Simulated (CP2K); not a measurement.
CuO

Input file:

```
&GLOBAL
  PROJECT cuo_scf
  RUN_TYPE ENERGY_FORCE
  PRINT_LEVEL LOW
&END GLOBAL
&FORCE_EVAL
  METHOD QS
  STRESS_TENSOR ANALYTICAL
  &DFT
    BASIS_SET_FILE_NAME BASIS_MOLOPT_UZH
    POTENTIAL_FILE_NAME POTENTIAL_UZH
    &MGRID
      CUTOFF 600
      REL_CUTOFF 60
      NGRIDS 5
    &END MGRID
    &QS
      METHOD GPW
      EPS_DEFAULT 1.0E-10
    &END QS
    &KPOINTS
      SCHEME MONKHORST-PACK 7 7 7
      GAMMA_CENTERED T
      SYMMETRY T
      SYMMETRY_BACKEND SPGLIB
    &END KPOINTS
    &SCF
      SCF_GUESS ATOMIC
      EPS_SCF 1.0E-6
      MAX_SCF 100
      ADDED_MOS 27
      CHOLESKY OFF
      EPS_EIGVAL 1.0E-7
      &DIAGONALIZATION ON
        ALGORITHM STANDARD
      &END DIAGONALIZATION
      &MIXING ON
        METHOD BROYDEN_MIXING
        ALPHA 0.4
        BETA 1.5
        NBUFFER 8
      &END MIXING
      &SMEAR ON
        METHOD FERMI_DIRAC
        ELECTRONIC_TEMPERATURE [K] 580.226
      &END SMEAR
    &END SCF
    &XC
      &XC_FUNCTIONAL PBE
      &END XC_FUNCTIONAL
    &END XC
    &PRINT
      &KPOINTS ON
      &END KPOINTS
      &MULLIKEN ON
      &END MULLIKEN
      &MO ON
        ENERGIES T
        OCCUPATION_NUMBERS T
        &EACH
          QS_SCF 0
        &END EACH
        ADD_LAST NUMERIC
      &END MO
      &LOWDIN ON
      &END LOWDIN
      &HIRSHFELD ON
        SHAPE_FUNCTION DENSITY
      &END HIRSHFELD
      &E_DENSITY_CUBE ON
        STRIDE 2
      &END E_DENSITY_CUBE
      &V_HARTREE_CUBE ON
        STRIDE 2
      &END V_HARTREE_CUBE
      &ELF_CUBE ON
        STRIDE 2
      &END ELF_CUBE
    &END PRINT
  &END DFT
  &SUBSYS
    &CELL
      A 4.1609370000 0.0000000000 0.0000000000
      B 0.0000000000 4.1609370000 0.0000000000
      C 0.0000000000 0.0000000000 3.8876430000
      PERIODIC XYZ
    &END CELL
    &COORD
      SCALED
      Cu  0.5000000000 0.0000000000 0.5000000000
      Cu  0.0000000000 0.5000000000 0.5000000000
      Cu  0.0000000000 0.0000000000 0.0000000000
      O   0.0000000000 0.0000000000 0.5000000000
      O   0.5000000000 0.0000000000 0.0000000000
      O   0.0000000000 0.5000000000 0.0000000000
    &END COORD
    &KIND Cu
      BASIS_SET TZVP-MOLOPT-PBE-GTH-q11
      POTENTIAL GTH-PBE-q11
    &END KIND
    &KIND O
      BASIS_SET TZVP-MOLOPT-PBE-GTH-q6
      POTENTIAL GTH-PBE-q6
    &END KIND
    &PRINT
      &ATOMIC_COORDINATES ON
      &END ATOMIC_COORDINATES
      &CELL ON
      &END CELL
    &END PRINT
  &END SUBSYS
  &PRINT
    &FORCES ON
    &END FORCES
    &STRESS_TENSOR ON
    &END STRESS_TENSOR
  &END PRINT
&END FORCE_EVAL
```

Launched as:

```sh
OMP_NUM_THREADS=1 mpirun -n 2 cp2k.psmp -i cuo_scf.inp -o cuo_scf.out
```

Below, planes, directions and counts refer to the conventional cell (a = 4.16 Å, b = 4.16 Å, c = 3.89 Å, α = 90.00°, β = 90.00°, γ = 90.00°).

Space group P4/mmm; a structure from a database of computed crystals, not necessarily the ambient phase; computed pressure about 4 GPa in this cell.

Theory: Kohn-Sham DFT of a periodic cell, PBE, GTH-PBE with UZH-TZVP basis (CP2K).

Question: What can the converged electron localisation function tell about the bonding?

Answer: Cu–O (1.94 Å): the ELF peaks at about 0.85 in the valence shell of O, 0.5 Å from its nucleus, and is about 0.25 at the midpoint; no shared electron pair shows on this line.

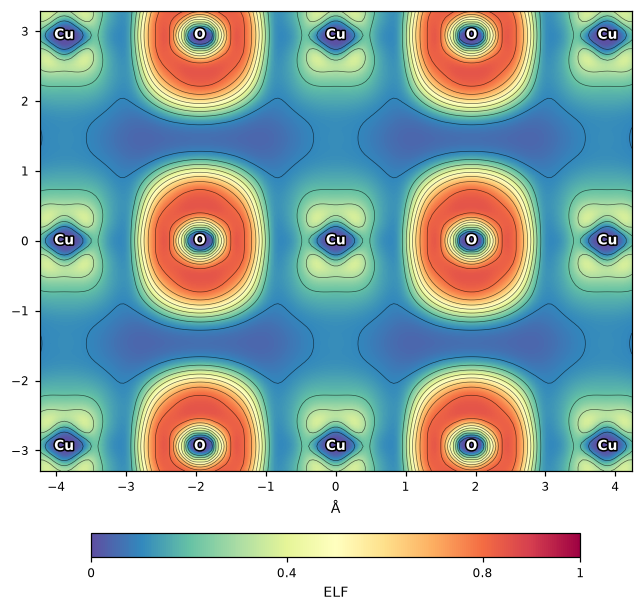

Computed electron localisation function on the (110) plane of the conventional cell. 

In a pseudopotential calculation such maps are meaningful between the atoms, not at the nuclei.

Cost: the PBE single point behind this (6 atoms in its input) needed 2.3 min of wall time on 2 MPI ranks of Arm Neoverse V1. The host was shared with other jobs.
